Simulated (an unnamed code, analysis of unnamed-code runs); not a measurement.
# SiC (P6_3mc): V_Si (Si site 1), q = 0

Wanted: the geometry of V_Si (Si site 1) at charge 0 in SiC (P6_3mc), and the states that it brings. We take a cell of 256 host atoms with 1 Si taken out.

Calculated with the unnamed code; plane-wave PAW DFT, PBE; relaxation and single points of a defect supercell.

## Step 1: Set-up

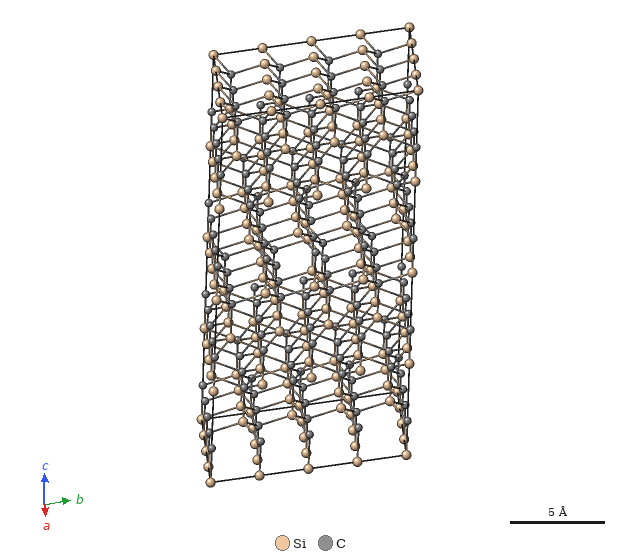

The cell as given, slightly off an axis (silicon light orange, carbon grey). Bonds to atoms that aren't drawn are left out. Some periodic images of atoms are drawn too.

The cell holds 255 atoms: 127 Si and 128 C. Cell: a = 12.377 Å, b = 12.377 Å, c = 20.258 Å, α = 90.0°, β = 90.0°, γ = 120.0°. It derives from SiC (space group P6_3mc). Nearest the centre at fractional (0.500, 0.500, 0.500): C104 at 1.89 Å, C167 at 1.89 Å, C88 at 1.89 Å, C172 at 1.90 Å, Si243 at 3.09 Å, Si100 at 3.09 Å, Si179 at 3.09 Å, Si84 at 3.09 Å.

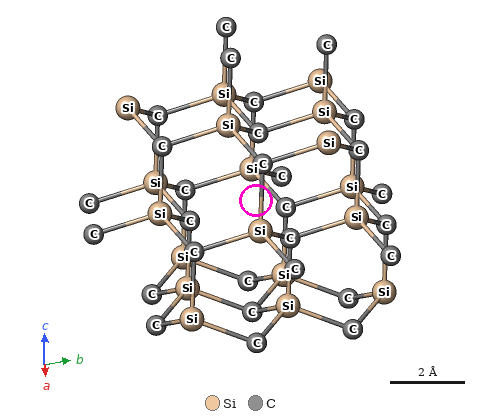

The atoms within 5 Å of the centre. A ring marks the centre wherever it is empty.

The host's dielectric constants go in as inputs: (7.02, 7.02, 7.32) for the electrons alone, (10.34, 10.34, 11.03) with the ions, computed on the host (DFPT, PBE).

The cell's shortest repeat is 12.4 Å.

Spin is on, and the cell's moment is fixed at 2 μB.

## Step 2: Geometry, PBE

Random displacements of about 0.05 Å break the site symmetry at the start, so that the relaxation can reach a distorted minimum if there is one. Forces are taken at the zone centre alone. The moment is locked at 2 μB to get this spin state; other moments, where tried, are runs of their own.

Contents of q0_M2.relax_smeared/input.yaml:

```yaml
crystal:
  lattice:
    - [12.3765506, 1.2e-07, 0.0]
    - [-6.1882754, 10.71840718, 0.0]
    - [0.0, 0.0, 20.25839742]
  atoms:
    - { symbol: Si, position: [0.0, 0.0, 0.24992429] }
    - { symbol: Si, position: [0.08333333, 0.16666667, 0.1249519] }
[... 5 atom lines left out ...]
    - { symbol: C, position: [0.16666667, 0.08333333, 0.46897211] }
[... 10 atom lines left out ...]
    - { symbol: Si, position: [0.16666667, 0.33333333, 0.3749519] }
[... 4 atom lines left out ...]
    - { symbol: C, position: [0.16666667, 0.33333333, 0.46897211] }
[... 15 atom lines left out ...]
    - { symbol: C, position: [0.16666667, 0.58333333, 0.46897211] }
[... 31 atom lines left out ...]
    - { symbol: C, position: [0.41666667, 0.08333333, 0.46897211] }
[... 1 atom line left out ...]
    - { symbol: Si, position: [0.33333333, 0.16666667, 0.6249519] }
[... 8 atom lines left out ...]
    - { symbol: Si, position: [0.41666667, 0.33333333, 0.3749519] }
    - { symbol: Si, position: [0.25, 0.25, 0.49992429] }
[... 1 atom line left out ...]
    - { symbol: C, position: [0.25, 0.25, 0.34365169] }
[... 1 atom line left out ...]
    - { symbol: C, position: [0.41666667, 0.33333333, 0.46897211] }
[... 1 atom line left out ...]
    - { symbol: Si, position: [0.33333333, 0.41666667, 0.6249519] }
[... 2 atom lines left out ...]
    - { symbol: C, position: [0.25, 0.25, 0.59365169] }
[... 5 atom lines left out ...]
    - { symbol: Si, position: [0.41666667, 0.58333333, 0.3749519] }
    - { symbol: Si, position: [0.25, 0.5, 0.49992429] }
[... 1 atom line left out ...]
    - { symbol: C, position: [0.25, 0.5, 0.34365169] }
[... 1 atom line left out ...]
    - { symbol: C, position: [0.41666667, 0.58333333, 0.46897211] }
[... 1 atom line left out ...]
    - { symbol: Si, position: [0.33333333, 0.66666667, 0.6249519] }
[... 2 atom lines left out ...]
    - { symbol: C, position: [0.25, 0.5, 0.59365169] }
[... 10 atom lines left out ...]
    - { symbol: C, position: [0.41666667, 0.83333333, 0.46897211] }
[... 26 atom lines left out ...]
    - { symbol: Si, position: [0.66666667, 0.33333333, 0.3749519] }
    - { symbol: Si, position: [0.5, 0.25, 0.49992429] }
[... 1 atom line left out ...]
    - { symbol: C, position: [0.5, 0.25, 0.34365169] }
[... 1 atom line left out ...]
    - { symbol: C, position: [0.66666667, 0.33333333, 0.46897211] }
[... 1 atom line left out ...]
    - { symbol: Si, position: [0.58333333, 0.41666667, 0.6249519] }
[... 2 atom lines left out ...]
    - { symbol: C, position: [0.5, 0.25, 0.59365169] }
[... 1 atom line left out ...]
    - { symbol: C, position: [0.58333333, 0.41666667, 0.71897211] }
[... 3 atom lines left out ...]
    - { symbol: Si, position: [0.66666667, 0.58333333, 0.3749519] }
[... 1 atom line left out ...]
    - { symbol: C, position: [0.5, 0.5, 0.34365169] }
[... 1 atom line left out ...]
    - { symbol: C, position: [0.66666667, 0.58333333, 0.46897211] }
[... 1 atom line left out ...]
    - { symbol: Si, position: [0.58333333, 0.66666667, 0.6249519] }
[... 2 atom lines left out ...]
    - { symbol: C, position: [0.5, 0.5, 0.59365169] }
[... 5 atom lines left out ...]
    - { symbol: Si, position: [0.66666667, 0.83333333, 0.3749519] }
    - { symbol: Si, position: [0.5, 0.75, 0.49992429] }
[... 1 atom line left out ...]
    - { symbol: C, position: [0.5, 0.75, 0.34365169] }
[... 1 atom line left out ...]
    - { symbol: C, position: [0.66666667, 0.83333333, 0.46897211] }
[... 4 atom lines left out ...]
    - { symbol: C, position: [0.5, 0.75, 0.59365169] }
[... 38 atom lines left out ...]
    - { symbol: Si, position: [0.75, 0.5, 0.49992429] }
[... 1 atom line left out ...]
    - { symbol: C, position: [0.75, 0.5, 0.34365169] }
[... 1 atom line left out ...]
    - { symbol: C, position: [0.91666667, 0.58333333, 0.46897211] }
[... 1 atom line left out ...]
    - { symbol: Si, position: [0.83333333, 0.66666667, 0.6249519] }
[... 2 atom lines left out ...]
    - { symbol: C, position: [0.75, 0.5, 0.59365169] }
[... 6 atom lines left out ...]
    - { symbol: Si, position: [0.75, 0.75, 0.49992429] }
[... 1 atom line left out ...]
    - { symbol: C, position: [0.75, 0.75, 0.34365169] }
[... 1 atom line left out ...]
    - { symbol: C, position: [0.91666667, 0.83333333, 0.46897211] }
[... 4 atom lines left out ...]
    - { symbol: C, position: [0.75, 0.75, 0.59365169] }
[... 2 atom lines left out ...]
    - { symbol: C, position: [0.91666667, 0.83333333, 0.96897211] }
  host:
    repeats: [4, 4, 2]
    atoms:
      - { symbol: Si, position: [0.0, 0.0, 0.49984858] }
      - { symbol: Si, position: [0.33333333, 0.66666667, 0.24990381] }
      # ... 6 more atoms of the perfect host
basis:
  ecutwfc: 420
  xc_grid: 2
hamiltonian:
  xc: pbe
kpoints:
  mp_grid: { grid: [1, 1, 1] }
magnetization:
  spin_polarized: true
  initial_magnetization: 2
  spin_locking: { lock_magnetization: hard }
scf:
  occupations: { method: fermi_dirac, width: 0.01 }
  max_iter: 80
output:
  forces: true
  charged_corrections:
    epsilon: [7.02, 7.02, 7.32]
    static_epsilon: [10.34, 10.34, 11.03]
    defect_position: [0.5, 0.5, 0.499924]
relax:
  f_tol: 0.01
  max_steps: 80
  random_displacement: { amplitude: 0.05, seed: 1972 }
checkpoint:
  write: "../q0_M2.relax_smeared.run"
  compress: false
  write_wavefunctions: true
  write_every: 100000
```

Started as:

```bash
> dft run input.yaml --threads 12 --pin off --max-ram 56524MiB --backend cuda --events-out ev --progress --plain --runs-dir out --max-vram 78GiB
```

Numbers of over 12 decimals in the logs are rounded to 6 here.

The program printed:

```text
Engine: dft, aarch64-unknown-linux-gnu
[...]
Pseudopotential: Si, paw, valence charge 4, recommended cutoff 420 eV (normal), Si.paw
Pseudopotential: C, paw, valence charge 4, recommended cutoff 420 eV (normal), C.paw
Functional definition: PBE
[...]
Crystal: 255 atoms, lattice volume = 2687.416 Å³
Basis set: ecut = 420 eV, 52633 PW (Γ), exchange–correlation on 180×180×288 points (8 copies of the dense FFT grid, shifted against one another)
Bands: 766, of which v1, the nominal top of the filled ones, is band 510 counted from 1 (509 counted from 0)
[...]
k-points: 1
[...]
Functional: x = pbe(κ = 0.804, μ = 0.219515), c = pbe(β = 0.066725)
[...]
SCF iter   1: F=—  HF=-112904.420095 eV  |F-HF|=—  |Δ(HF+E_count)|=         —  Δρ=5.78e-3 (↑5.32e-3 ↓5.78e-3)  dr2=3.84e0  dr2_m=9.22e-2  M=2.000 μB ∫|m|=2.837 μB  β_m=0.30  ethr=3.73e-4  ⟨swp⟩=1.0  H [...]
preconditioner: auto → Resta (q_TF=auto, 2.322 Å⁻¹)  ε∞=4.8  [insulator: Δε(μ)=0.314 eV  Ē_g=11.788 eV  σ=0.010 eV  W_gap=1.00  n_scr=572 (ndim 8)  ℏωp=22.9 eV  f_vac=0.000  D(μ)=0.00/eV (n_scr^D=0)   [...]
spin=Collinear: Resta preconditioning applied to the charge; magnetization (m = ρ↑ − ρ↓) channel mixes plain (no charge-response kernel on spin).
SCF iter   2: F=—  HF=-112903.855834 eV  |F-HF|=—  |Δ(HF+E_count)|=   5.64e-1  Δρ=3.90e-3 (↑3.63e-3 ↓3.90e-3)  dr2=1.61e0  dr2_m=4.79e-2  M=2.000 μB ∫|m|=2.857 μB  β_m=0.58  ethr=3.73e-4  ⟨swp⟩=2.5  H [...]
[...]
SCF 2 converged in 8 iterations: F = -112903.477971 eV  dr2 = 4.77e-6
[...]
SCF 5 converged in 11 iterations: F = -112905.473674 eV  dr2 = 1.11e-9
[...]
SCF 7 converged in 2 iterations: F = -112905.474678 eV  dr2 = 3.81e-9
[...]
SCF converged after 2 iterations
[...]
```

Run time: 18 s. Hardware: 1 × NVIDIA GB200 with 12 threads of Arm Neoverse V2, shared host; peak memory 3.3 GiB; 50 s of CPU time.

Step by step:

```
step  energy less that of the first step (eV)  largest force component (eV/Å)
   1                                   0.0000                          2.4415
   3                                  -8.3947                          0.2436
   5                                  -8.4105                          0.0490
   7                                  -8.4115                          0.0046
```

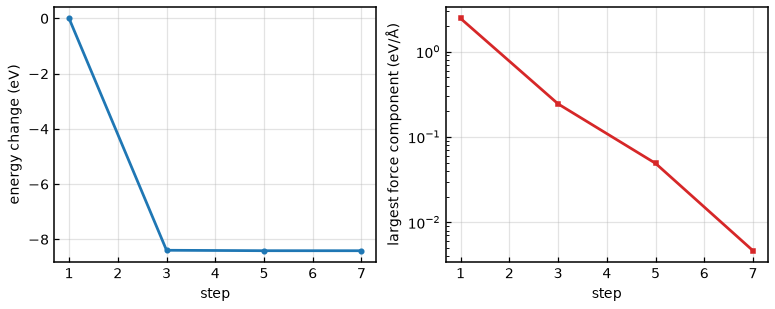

Energy and largest force along the relaxation.

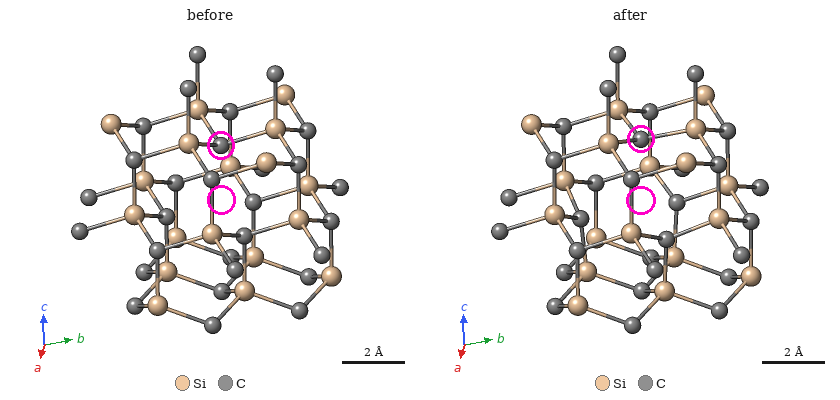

Before and after: the atoms that start within 5 Å of the centre. C172, which moves most, is ringed if it is among them. A ring with no atom in it marks the empty centre.

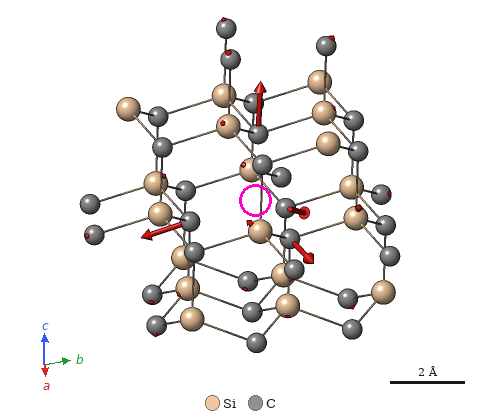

Displacements in the relaxation from the typed sites near the centre, exaggerated, the mean shift taken out; the longest in the cell stands for 0.23 Å. A ring marks the centre wherever it is empty.

The atoms that moved most (Å, from the sites as typed, ahead of the random displacement, the mean shift of all atoms taken out):

```
 atom      dx      dy      dz  length
 C172   0.006   0.003   0.227   0.227
  C88   0.006  -0.198  -0.071   0.210
 C104  -0.167   0.104  -0.071   0.209
 C167   0.157   0.091  -0.056   0.190
Si227  -0.007  -0.030   0.023   0.038
Si243  -0.029   0.009   0.022   0.038
 C159   0.012  -0.007   0.021   0.025
 C174   0.000   0.013   0.021   0.025
```

The largest force component ends at 0.0046 eV/Å, within the tolerance of 0.01 eV/Å. The energy fell by 8.41 eV, counted from the randomly displaced start.

Neighbours of the ideal centre at the end:

```
 atom  distance (Å)
 C167         2.084
  C88         2.101
 C104         2.103
 C172         2.127
 Si84         3.085
Si100         3.086
Si227         3.087
Si243         3.089
Si148         3.098
Si179         3.101
 Si90         3.106
Si163         3.110
 Si83         3.110
 Si99         3.112
Si154         3.113
Si169         3.115
```

## Step 3: Single point

The relaxed structure is kept and the sampling changed to a 2×2×2 shifted mesh. This run also reports how far each state near the gap is spread, and the spin density at the nuclei.

The sampling is now a 2×2×2 shifted mesh.

Contents of q0_M2.point/input.yaml:

```yaml
crystal:
  checkpoint: "../q0_M2.relax_smeared.run"
  host: checkpoint
basis:
  ecutwfc: 420
  xc_grid: 2
hamiltonian:
  xc: pbe
kpoints:
  mp_grid: { grid: [2, 2, 2], shift: [0.5, 0.5, 0.5] }
magnetization:
  spin_polarized: true
  initial_magnetization: 2
  spin_locking: { lock_magnetization: hard }
scf:
  occupations: { method: fermi_dirac, width: 0.01 }
  max_iter: 80
output:
  forces: true
  eigenvalues: true
  charged_corrections:
    epsilon: [7.02, 7.02, 7.32]
    static_epsilon: [10.34, 10.34, 11.03]
    defect_position: [0.5, 0.5, 0.499924]
  eigenstates: { localisation: true }
  populations: true
  efg: {}
  band_densities: [{ bands: [v1, v1] }, { bands: [c1, c1] }]
  write_density: true
  write_potential: true
  volumetric_format: npy
checkpoint:
  read: "../q0_M2.relax_smeared.run"
  write: "../q0_M2.point.run"
  compress: false
  write_wavefunctions: false
  write_every: 100000
```

The program printed:

```text
crystal.checkpoint: the structure is that of <dir>, a `relax` run, at its step 7: its result, under pbe at a charge of 0 e; 255 atoms read, 0 with a starting moment; crystal.structure_sha256 for this  [...]
[...]
Crystal: 255 atoms, lattice volume = 2687.416 Å³
Basis set: ecut = 420 eV, 52633 PW (Γ), exchange–correlation on 180×180×288 points (8 copies of the dense FFT grid, shifted against one another)
Bands: 766, of which v1, the nominal top of the filled ones, is band 510 counted from 1 (509 counted from 0)
[...]
SCF iter   2: F=—  HF=-112913.185138 eV  |F-HF|=—  |Δ(HF+E_count)|=   2.89e-2  Δρ=8.13e-4 (↑7.90e-4 ↓8.13e-4)  dr2=5.79e-2  dr2_m=1.77e-3  M=2.000 μB ∫|m|=3.046 μB  β_m=0.48  ethr=1.76e-5  ⟨swp⟩=2.0   [...]
[...]
SCF iter   5: F=—  HF=-112913.178794 eV  |F-HF|=—  |Δ(HF+E_count)|=   7.67e-3  Δρ=8.25e-5 (↑8.25e-5 ↓7.63e-5)  dr2=6.55e-5  dr2_m=1.42e-4  M=2.000 μB ∫|m|=3.174 μB  β_m=0.85  ethr=1.43e-7  ⟨swp⟩=3.0   [...]
SCF iter   6: F=—  HF=-112913.178701 eV  |F-HF|=—  |Δ(HF+E_count)|=   9.37e-5  Δρ=3.80e-5 (↑3.30e-5 ↓3.80e-5)  dr2=6.60e-5  dr2_m=2.43e-5  M=2.000 μB ∫|m|=3.206 μB  β_m=0.91  ethr=6.43e-9  ⟨swp⟩=3.0   [...]
[...]
SCF 1 converged in 10 iterations: F = -112913.178767 eV  dr2 = 1.65e-8
[...]
SCF converged after 10 iterations
[...]
spilling = 0.009736 (of n_electrons = 1020.000000)
--- Band densities, each state counted as filled ---
[...]
```

Wall time 54 s (1 × NVIDIA GB200 with 12 threads); peak memory 9.7 GiB.

Under PBE at a 2×2×2 shifted mesh the largest force component on this structure is 0.16 eV/Å, so it isn't at rest in these settings.

States next to the filling edge at the first k-point, on the run's own zero (eigenstates.tsv). The participation number counts the atoms that a state is spread over, of 255; bands count from 0.

```
spin  band  energy (eV)  occupation  participation  largest share on  share
down   503        8.879        1.00           75.3              C167   0.08
down   504        8.895        1.00          169.4              C167   0.02
down   505        8.924        1.00          149.0              C167   0.03
down   506        8.949        1.00          175.3              C167   0.02
down   507        9.038        1.00          185.4                C8   0.01
down   508        9.072        1.00          187.8              C119   0.01
down   509        9.787        0.00           11.1               C88   0.18
down   510       10.403        0.00            7.8              C172   0.28
down   511       10.510        0.00            7.6              C104   0.28
down   512       12.060        0.00          229.6             Si186   0.01
down   513       12.082        0.00          228.4             Si114   0.01
  up   505        8.904        1.00          165.4              C119   0.02
  up   506        8.932        1.00          171.8               C39   0.01
  up   507        9.011        1.00          170.9              C104   0.02
  up   508        9.054        1.00          176.8               C88   0.01
  up   509        9.275        1.00           13.2               C88   0.20
  up   510        9.416        1.00           12.5              C104   0.18
  up   511        9.918        0.00            4.0              C167   0.49
  up   512       12.057        0.00          228.6             Si186   0.01
  up   513       12.076        0.00          228.2             Si114   0.01
  up   514       12.212        0.00          244.6               Si9   0.01
  up   515       12.240        0.00          154.3             Si241   0.01
```

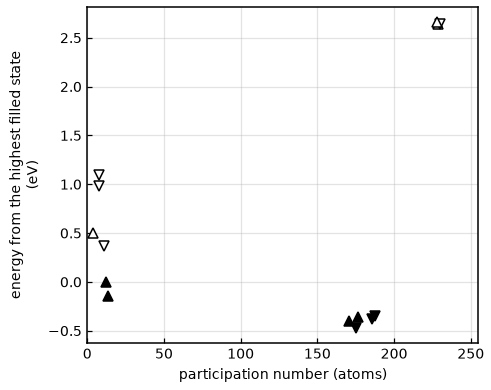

States next to the filling edge at the first k-point: energy against spread. Filled marks are occupied, open marks empty; triangles up and down are the spins.

Under PBE at the first k-point of a 2×2×2 shifted mesh, the highest filled state is spin up, spread over 12 of 255 atoms, and the lowest empty one, 0.37 eV above it, is spin down, spread over 11 of 255 atoms.

The largest moments in the atoms' spheres: C172 0.34, C88 0.34, C104 0.34, C167 -0.20, C72 0.03, C120 0.03 μB.

Isotropic hyperfine couplings from the contact spin densities (Fermi contact term with core polarisation, no dipolar part), the largest:

```
 atom  isotope  distance from the centre (Å)  contact spin density (e/Å³)  A (MHz)
 C172      13C                          2.13                        0.529     44.0
  C88      13C                          2.10                        0.507     42.2
 C104      13C                          2.10                        0.502     41.8
 C167      13C                          2.08                       -0.210    -17.5
 Si84     29Si                          3.08                       -0.190     12.5
Si100     29Si                          3.09                       -0.188     12.4
 Si90     29Si                          3.11                       -0.179     11.8
 Si83     29Si                          3.11                       -0.168     11.1
Si154     29Si                          3.11                       -0.168     11.1
Si169     29Si                          3.12                       -0.168     11.1
```

## Step 4: Summary of results

```yaml
charge: 0
total_moment: 2.00 μB, locked in the input
energy_gained_in_the_first_finished_relaxation_of_this_state_as_set_up: 8.41 eV, from the randomly displaced start
largest_displacement_from_the_ideal_sites: 0.23 Å
atoms_nearest_to_the_centre: C 2.08, C 2.10, C 2.10, C 2.13, Si 3.08, Si 3.09, Si 3.09, Si 3.09, Si 3.10, Si 3.10, Si 3.11, Si 3.11, Si 3.11, Si 3.11 Å
highest_filled_state_at_the_first_k_point: spin up, spread over 12 of 255 atoms
lowest_empty_state_at_the_first_k_point: 0.37 eV above it, spin down, spread over 11 of 255 atoms
```

In words: At charge 0 the cell relaxes by 8.41 eV from its start (a figure that depends in part on that start) in its first finished relaxation; after the last one (PBE) atoms stand up to 0.23 Å from the ideal sites; at the first k-point the highest filled state is spread over 12 of 255 atoms and the lowest empty one lies 0.37 eV above it. place-levels (PBE) holds charge 0 at 2 μB, and puts (0/−1) at 0.60 eV above the valence top, with a gap of 2.23 eV. The energy fell by 8.411 eV from the randomly displaced start; against the sites as typed, C172 ends farthest off, by 0.23 Å, once the mean shift is taken out. Limits: PBE makes the gap too small and tends to spread out bound carriers; force components of up to 0.16 eV/Å remain in a run at the final settings.

[Logs are printed without paths, hosts, clocks, repeated set-up lines and the standing remarks that a program may print on its own settings, such as how far it seeks lower states.]

[Hosts, paths, dates, database ids (printed as entryN), source tags and the programs' standing remarks are cut or masked in the printed files.]

[A defect's name tells the site on which it was built; relaxed atoms can leave that site.]

[For some hosts the program warned that the k-mesh of the response run may be too coarse for force constants and the static dielectric constant; such warnings are not shown here.]
